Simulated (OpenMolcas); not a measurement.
# Multiconfigurational calculation, with input and output: Mn⁴⁺

System: Mn⁴⁺, among 4 point charges of −0.5 e at 1.86 Å, tetrahedron (Td), whose field is part of the energies.
Method: state-averaged CASSCF, active space 3 electrons in the shell 3d, basis ANO-RCC-VDZP, DKH2 scalar Hamiltonian, spin-orbit coupling by RASSI with atomic mean-field integrals (OpenMolcas).

The input:
```
&GATEWAY
Coord
1

Mn 0.0 0.0 0.0
Basis=ANO-RCC-VDZP
Group=NoSym
NoMove
AngMom=0.0 0.0 0.0
AMFI
XField
4 Angstrom 0
1.073872 1.073872 1.073872 -0.500000
1.073872 -1.073872 -1.073872 -0.500000
-1.073872 1.073872 -1.073872 -0.500000
-1.073872 -1.073872 1.073872 -0.500000
&SEWARD
&RASSCF
FileOrb=start.orb
Symmetry=1
Spin=4
nActEl=3 0 0
Inactive=9
Ras2=5
CIRoot=10 10 1
SDav=10
CIMx=300
Iter=120 100
PrWF=0.3
OrbListing=Nothing
MaxOrb=0
>>> COPY $Project.JobIph JOB001
&RASSCF
FileOrb=start.orb
Symmetry=1
Spin=2
nActEl=3 0 0
Inactive=9
Ras2=5
CIRoot=40 40 1
SDav=40
CIMx=300
Iter=120 100
PrWF=0.3
OrbListing=Nothing
MaxOrb=0
>>> COPY $Project.JobIph JOB002
&RASSI
NrOfJobIphs=2 10 40
1 2 3 4 5 6 7 8 9 10
1 2 3 4 5 6 7 8 9 10 11 12 13 14 15 16 17 18 19 20 21 22 23 24 25 26 27
28 29 30 31 32 33 34 35 36 37 38 39 40
IphNames
JOB001
JOB002
EJob
SpinOrbit
DIPRint=1.0
SOCoupling=1000.0
Subsets=2
Property=9
'ANGMOM' 1 'ANGMOM' 2 'ANGMOM' 3 'MLTPL  1' 1 'MLTPL  1' 2 'MLTPL  1' 3
'AMFI' 1 'AMFI' 2 'AMFI' 3
SOProperty=3
'ANGMOM' 1 'ANGMOM' 2 'ANGMOM' 3
```

The file start.orb holds starting orbitals from an earlier step. A driver script formed the levels outside the program, from RASSI's spin-orbit matrix and the active-space energies, averaged over the components of each term or state.

Hardware: 1 CPU thread, shared host.

Launched with:
```bash
OMP_NUM_THREADS=1 MOLCAS_MEM=1689 MOLCAS_PROJECT=a pymolcas a.inp > a.log  # once for each step of the input, in one work folder
```

The program's output (extracts):
```
--- SEWARD ---
Basis set label: MN.ANO-RCC...5S4P2D1F.

      Electronic valence basis set:
      ------------------
      Associated Effective Charge  25.000000 au
      Associated Actual Charge     25.000000 au
      Nuclear Model: Point charge

      Shell  nPrim  nBasis  Cartesian Spherical Contaminant
         s      21       5        X
         p      15       4        X
         d      10       2                 X
         f       6       1                 X
                  Relativistic Douglas-Kroll-Hess integrals:
                    - DKH order of Hamiltonian: 2
                    - DKH order of Properties : 0
                  Atomic mean-field integrals
--- RASSCF ---
Wave function specifications:
      -----------------------------

      Number of closed shell electrons          18
      Number of electrons in active shells       3
      Max number of holes in RAS1 space          0
      Max nr of electrons in RAS3 space          0
      Number of inactive orbitals                9
      Number of active orbitals                  5
      Number of secondary orbitals              20
      Spin quantum number                      1.5
      State symmetry                             1
Orbital specifications:
      -----------------------

      Symmetry species                           1
                                                 a
      Frozen orbitals                            0
      Inactive orbitals                          9
      Active orbitals                            5
      RAS1 orbitals                              0
      RAS2 orbitals                              5
      RAS3 orbitals                              0
      Secondary orbitals                        20
      Deleted orbitals                           0
      Number of basis functions                 34
      Number of CSFs                            10
      Number of root(s) required                10
      Iter CI   SX   CI       RASSCF       Energy    max ROT     max BLB   max BLB  Level Ln srch  Step   QN
          iter iter root      energy       change     param      element    value   shift minimum  type update
 Nr of preliminary CI iterations:   1
      Total energies have been shifted. Add                -1000.00 au
        1   1    7    0  -155.38984141    0.00E+00  -2.31E-01*   8  21 1 -5.89E-01*  0.00   0.00    SX    NO
        2   1    5    0  -155.78620447   -3.96E-01* -3.59E-02    7  20 1  2.07E-01*  0.00   0.00    SX    NO
        3   1    5    0  -155.79912558   -1.29E-02*  2.35E-02    9  22 1 -4.13E-02*  0.00   0.00    SX    NO
        4   1    5    0  -155.80085911   -1.73E-03*  9.71E-03    9  22 1  2.15E-02*  0.00   0.00    SX    NO
        5   1    5    0  -155.80117279   -3.14E-04*  2.99E-03    9  22 1 -9.06E-03*  0.00   0.69    QN   YES
        6   1    4    0  -155.80125071   -7.79E-05* -6.71E-05    9  22 1 -1.15E-04*  0.00   1.02    QN   YES
        7   1    3    0  -155.80125074   -2.91E-08*  1.51E-05   10  19 1 -8.82E-06   0.00   0.97    QN   YES
        8   1    3    0  -155.80125074   -3.54E-10   3.50E-06   10  19 1  2.74E-06   0.00   0.80    QN   YES
      Convergence after  8 iterations
        9   1    3    0  -155.80125074   -3.66E-11   3.50E-06    7  11 1  7.58E-07   0.00   0.80    QN   YES
      Natural orbitals and occupation numbers for root  1
      sym 1:   0.966911   0.966911   0.033089   0.033089   1.000000
      Natural orbitals and occupation numbers for root  2
      sym 1:   1.000000   0.039551   0.960449   0.039551   0.960449
      Natural orbitals and occupation numbers for root  3
      sym 1:   0.074242   0.074242   0.925758   0.925758   1.000000
::    RASSCF root number  1 Total energy:  -1155.82970106
::    RASSCF root number  2 Total energy:  -1155.82970106
::    RASSCF root number  3 Total energy:  -1155.82970106
::    RASSCF root number  4 Total energy:  -1155.82822958
::    RASSCF root number  5 Total energy:  -1155.82822958
::    RASSCF root number  6 Total energy:  -1155.82822958
::    RASSCF root number  7 Total energy:  -1155.82639387
::    RASSCF root number  8 Total energy:  -1155.73744054
::    RASSCF root number  9 Total energy:  -1155.73744054
::    RASSCF root number 10 Total energy:  -1155.73744054
--- RASSCF ---
Wave function specifications:
      -----------------------------

      Number of closed shell electrons          18
      Number of electrons in active shells       3
      Max number of holes in RAS1 space          0
      Max nr of electrons in RAS3 space          0
      Number of inactive orbitals                9
      Number of active orbitals                  5
      Number of secondary orbitals              20
      Spin quantum number                      0.5
      State symmetry                             1
Orbital specifications:
      -----------------------

      Symmetry species                           1
                                                 a
      Frozen orbitals                            0
      Inactive orbitals                          9
      Active orbitals                            5
      RAS1 orbitals                              0
      RAS2 orbitals                              5
      RAS3 orbitals                              0
      Secondary orbitals                        20
      Deleted orbitals                           0
      Number of basis functions                 34
      Number of CSFs                            40
      Number of root(s) required                40
      Iter CI   SX   CI       RASSCF       Energy    max ROT     max BLB   max BLB  Level Ln srch  Step   QN
          iter iter root      energy       change     param      element    value   shift minimum  type update
 Nr of preliminary CI iterations:   1
      Total energies have been shifted. Add                -1000.00 au
        1   1    5    0  -155.66800945    0.00E+00  -1.35E-02   13  26 1 -1.18E-02*  0.00   0.00    SX    NO
        2   1    5    0  -155.66865131   -6.42E-04* -3.83E-03    9  20 1 -1.12E-02*  0.00   0.00    SX    NO
        3   1    4    0  -155.66872044   -6.91E-05*  1.77E-03    9  20 1  4.11E-03*  0.00   0.00    SX    NO
        4   1    4    0  -155.66873290   -1.25E-05*  7.55E-04    9  20 1 -1.82E-03*  0.00   0.00    SX    NO
        5   1    4    0  -155.66873522   -2.32E-06*  2.27E-04    9  20 1  7.80E-04*  0.00   0.70    QN   YES
        6   1    2    0  -155.66873575   -5.28E-07* -6.65E-07    9  20 1  7.86E-07   0.00   1.00    QN   YES
        7   1    2    0  -155.66873575   -2.27E-12  -1.59E-07    7  13 1 -1.38E-07   0.00   0.95    QN   YES
      Convergence after  7 iterations
        8   1    2    0  -155.66873575    4.55E-13  -1.59E-07    7  13 1 -3.71E-08   0.00   0.95    QN   YES
      Natural orbitals and occupation numbers for root  1
      sym 1:   0.720741   0.509430   0.705530   0.485391   0.578908
      Natural orbitals and occupation numbers for root  2
      sym 1:   0.734928   0.535303   0.686030   0.559004   0.484735
      Natural orbitals and occupation numbers for root  3
      sym 1:   0.726214   0.480656   0.565664   0.527841   0.699625
::    RASSCF root number  1 Total energy:  -1155.73611279
::    RASSCF root number  2 Total energy:  -1155.73611279
::    RASSCF root number  3 Total energy:  -1155.73611279
::    RASSCF root number  4 Total energy:  -1155.73581046
::    RASSCF root number  5 Total energy:  -1155.73581046
::    RASSCF root number  6 Total energy:  -1155.73553570
::    RASSCF root number  7 Total energy:  -1155.73553570
::    RASSCF root number  8 Total energy:  -1155.73553570
::    RASSCF root number  9 Total energy:  -1155.73524045
::    RASSCF root number 10 Total energy:  -1155.70641994
::    RASSCF root number 11 Total energy:  -1155.70641994
::    RASSCF root number 12 Total energy:  -1155.70641994
::    RASSCF root number 13 Total energy:  -1155.70600302
::    RASSCF root number 14 Total energy:  -1155.70600302
::    RASSCF root number 15 Total energy:  -1155.70600302
::    RASSCF root number 16 Total energy:  -1155.70587689
::    RASSCF root number 17 Total energy:  -1155.70587689
::    RASSCF root number 18 Total energy:  -1155.70546210
::    RASSCF root number 19 Total energy:  -1155.70546210
::    RASSCF root number 20 Total energy:  -1155.70546210
::    RASSCF root number 21 Total energy:  -1155.70432906
::    RASSCF root number 22 Total energy:  -1155.70432906
::    RASSCF root number 23 Total energy:  -1155.70432906
::    RASSCF root number 24 Total energy:  -1155.69487771
::    RASSCF root number 25 Total energy:  -1155.69487771
::    RASSCF root number 26 Total energy:  -1155.69454967
::    RASSCF root number 27 Total energy:  -1155.69454967
::    RASSCF root number 28 Total energy:  -1155.69454967
::    RASSCF root number 29 Total energy:  -1155.61557715
::    RASSCF root number 30 Total energy:  -1155.61557715
--- RASSI ---
SPIN-FREE ENERGIES:
  (Shifted by EMIN (a.u.) =      -1155.8297010644)

 SF State       Relative EMIN(au)   Rel lowest level(eV)    D:o, cm**(-1)      L_eff

     1             0.0000000000        0.0000000000              0.0000         3.0
     2             0.0000000000        0.0000000000              0.0000         3.0
     3             0.0000000000        0.0000000000              0.0000         3.0
     4             0.0014714882        0.0400412348            322.9543         3.0
     5             0.0014714882        0.0400412348            322.9543         3.0
     6             0.0014714882        0.0400412348            322.9543         3.0
     7             0.0033071907        0.0899932431            725.8445         3.0
     8             0.0922605207        2.5105366630          20248.8438         1.0
     9             0.0922605207        2.5105366630          20248.8438         1.0
    10             0.0922605207        2.5105366630          20248.8438         1.0
    11             0.0935882765        2.5466667394          20540.2525         4.0
    12             0.0935882765        2.5466667394          20540.2525         4.0
    13             0.0935882765        2.5466667394          20540.2525         4.0
    14             0.0938906082        2.5548936047          20606.6066         4.0
    15             0.0938906082        2.5548936047          20606.6066         4.0
    16             0.0941653649        2.5623701156          20666.9088         4.0
    17             0.0941653649        2.5623701156          20666.9088         4.0
    18             0.0941653649        2.5623701156          20666.9088         4.0
    19             0.0944606151        2.5704042814          20731.7087         4.0
    20             0.1232811214        3.3546502111          27057.0787         3.2
    21             0.1232811214        3.3546502111          27057.0787         3.2
    22             0.1232811214        3.3546502111          27057.0787         3.2
    23             0.1236980415        3.3659951844          27148.5821         5.0
    24             0.1236980415        3.3659951844          27148.5821         5.0
    25             0.1236980415        3.3659951844          27148.5821         5.0
    26             0.1238241754        3.3694274643          27176.2653         5.0
    27             0.1238241754        3.3694274643          27176.2653         5.0
    28             0.1242389632        3.3807144150          27267.3007         5.0
    29             0.1242389632        3.3807144150          27267.3007         5.0
    30             0.1242389632        3.3807144150          27267.3007         5.0
    31             0.1253720039        3.4115460216          27515.9743         3.9
    32             0.1253720039        3.4115460216          27515.9743         3.9
    33             0.1253720039        3.4115460216          27515.9743         3.9
    34             0.1348233563        3.6687304238          29590.3064         2.0
    35             0.1348233563        3.6687304238          29590.3064         2.0
    36             0.1351513945        3.6776567981          29662.3025         2.0
    37             0.1351513945        3.6776567981          29662.3025         2.0
    38             0.1351513945        3.6776567981          29662.3025         2.0
    39             0.2141239141        5.8266085318          46994.7671         3.0
    40             0.2141239141        5.8266085318          46994.7671         3.0
Eigenvalues of complex Hamiltonian:
   -----------------------------------
  (Shifted by EMIN (a.u.) =      -1155.8297010644)

 SO State       Relative EMIN(au)   Rel lowest level(eV)    D:o, cm**(-1)     J-value

     1            -0.0032705008        0.0000000000              0.0000         1.5
     2            -0.0032705008        0.0000000000              0.0000         1.0
     3            -0.0032705008        0.0000000000              0.0000         1.3
     4            -0.0032705008        0.0000000000              0.0000         1.3
     5            -0.0019829115        0.0350370878            282.5932         2.0
     6            -0.0019829115        0.0350370878            282.5932         2.0
     7            -0.0010579971        0.0602052919            485.5884         1.7
     8            -0.0010579971        0.0602052919            485.5884         2.2
     9            -0.0010579971        0.0602052919            485.5884         2.3
    10            -0.0010579971        0.0602052919            485.5884         2.0
    11             0.0010461271        0.1174614290            947.3903         2.8
    12             0.0010461271        0.1174614290            947.3903         2.8
    13             0.0010645483        0.1179626939            951.4333         2.8
    14             0.0010645483        0.1179626940            951.4333         2.8
    15             0.0010645483        0.1179626940            951.4333         2.9
    16             0.0010645483        0.1179626940            951.4333         2.6
    17             0.0010837840        0.1184861239            955.6550         2.7
    18             0.0010837840        0.1184861239            955.6550         2.7
    19             0.0032221147        0.1766730678           1424.9644         3.5
    20             0.0032221147        0.1766730678           1424.9644         3.5
    21             0.0036821250        0.1891905844           1525.9250         3.0
    22             0.0036821250        0.1891905844           1525.9250         4.0
    23             0.0036821250        0.1891905844           1525.9250         4.1
    24             0.0036821250        0.1891905844           1525.9250         3.0
    25             0.0050854472        0.2273769279           1833.9186         3.1
    26             0.0050854472        0.2273769279           1833.9186         3.9
    27             0.0050854472        0.2273769279           1833.9186         3.9
    28             0.0050854472        0.2273769279           1833.9186         3.1
    29             0.0904514073        2.5503030390          20569.5812         0.4
    30             0.0904514073        2.5503030390          20569.5812         0.4
    31             0.0911425436        2.5691098175          20721.2681         1.2
    32             0.0911425436        2.5691098175          20721.2681         1.0
    33             0.0911425436        2.5691098175          20721.2681         1.1
    34             0.0911425436        2.5691098175          20721.2681         1.3
    35             0.0921325959        2.5960505119          20938.5595         2.8
    36             0.0921325959        2.5960505119          20938.5595         2.8
    37             0.0924545784        2.6048121016          21009.2265         2.9
    38             0.0924545784        2.6048121016          21009.2265         2.9
    39             0.0924545784        2.6048121016          21009.2265         2.7
    40             0.0924545784        2.6048121016          21009.2265         2.7
    41             0.0928390792        2.6152749024          21093.6146         2.8
Weights of the five most important spin-orbit-free states for each spin-orbit state.

 SO State  Total energy (au)           Spin-free states, spin, and weights
 -------------------------------------------------------------------------------------------------------
    1        -0.003271       2 1.5  0.2988    3 1.5  0.1998    1 1.5  0.1808    5 1.5  0.1057    6 1.5  0.1031
    2        -0.003271       3 1.5  0.2812    1 1.5  0.2414    2 1.5  0.1567    4 1.5  0.1119    6 1.5  0.1019
    3        -0.003271       2 1.5  0.2630    1 1.5  0.2232    3 1.5  0.1932    6 1.5  0.1439    5 1.5  0.1177
    4        -0.003271       1 1.5  0.2604    3 1.5  0.2316    2 1.5  0.1874    4 1.5  0.1641    5 1.5  0.0876
    5        -0.001983       1 1.5  0.2822    2 1.5  0.2822    3 1.5  0.2822    5 1.5  0.0510    4 1.5  0.0510
    6        -0.001983       2 1.5  0.2822    3 1.5  0.2822    1 1.5  0.2822    4 1.5  0.0510    6 1.5  0.0510
    7        -0.001058       4 1.5  0.2153    5 1.5  0.1664    1 1.5  0.1592    3 1.5  0.1490    6 1.5  0.1054
    8        -0.001058       3 1.5  0.1838    6 1.5  0.1828    5 1.5  0.1743    2 1.5  0.1591    4 1.5  0.1300
    9        -0.001058       6 1.5  0.1949    1 1.5  0.1806    5 1.5  0.1770    3 1.5  0.1745    4 1.5  0.1153
   10        -0.001058       2 1.5  0.2287    4 1.5  0.1888    6 1.5  0.1664    1 1.5  0.1408    5 1.5  0.1319
   11         0.001046       5 1.5  0.2001    6 1.5  0.2001    4 1.5  0.2001    3 1.5  0.1332    1 1.5  0.1332
   12         0.001046       4 1.5  0.2001    6 1.5  0.2001    5 1.5  0.2001    2 1.5  0.1332    3 1.5  0.1332
```

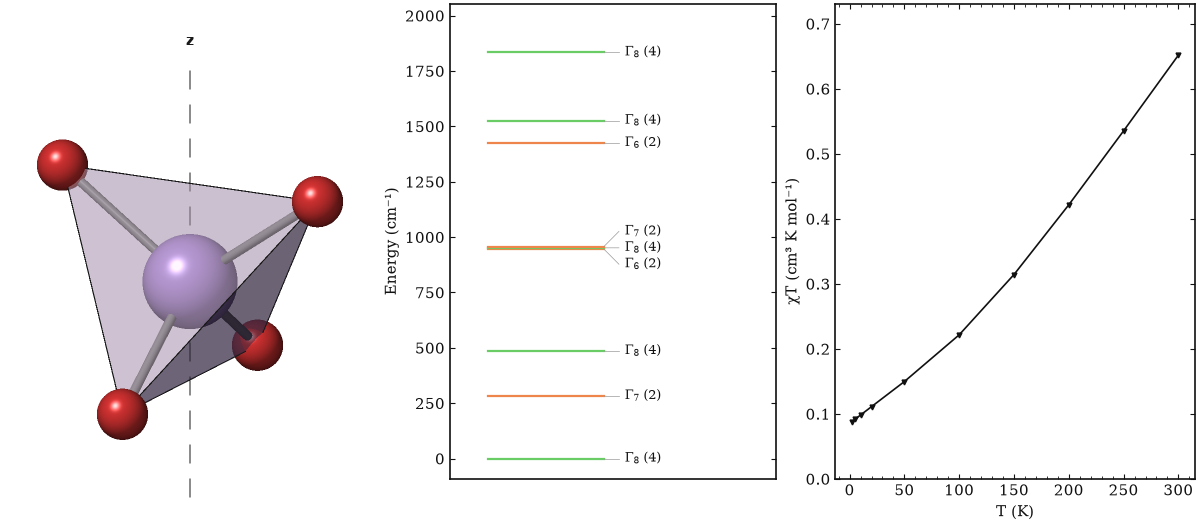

Figure 1. Mn⁴⁺ (3d³) among 4 point charges of −0.5 e at 1.86 Å, arranged as: tetrahedron (Td), with its levels and susceptibility. Labels give the representation in O, Td, D4 or D3 as the site allows (double group for half-integer spin) where it could be assigned and, in brackets, the degeneracy; spin-free states, where drawn, share the zero of the spin-orbit levels. Powder susceptibility by Van Vleck's formula. The ground level is Γ₈, 4-fold degenerate, 100 % from states of spin multiplicity 4. The next level lies at 283 cm⁻¹ (Γ₇). χT is 0.0879 cm³ K mol⁻¹ at 2 K and 0.652 at 300 K, an effective moment of 2.28 μB.

Key numbers:

- outcome: converged
- energy of the lowest spin-free term: −1155.82970 hartree
- energy of the lowest spin-orbit level: −1155.83297 hartree
- largest spread among components of a term: 0.0 cm⁻¹
- wall time: 9.4 s

Remarks:

Without dynamic correlation the splittings between terms come out too large, often by 20 to 50 %. Limits: point charges lack covalency, field too small at true ligand charges.
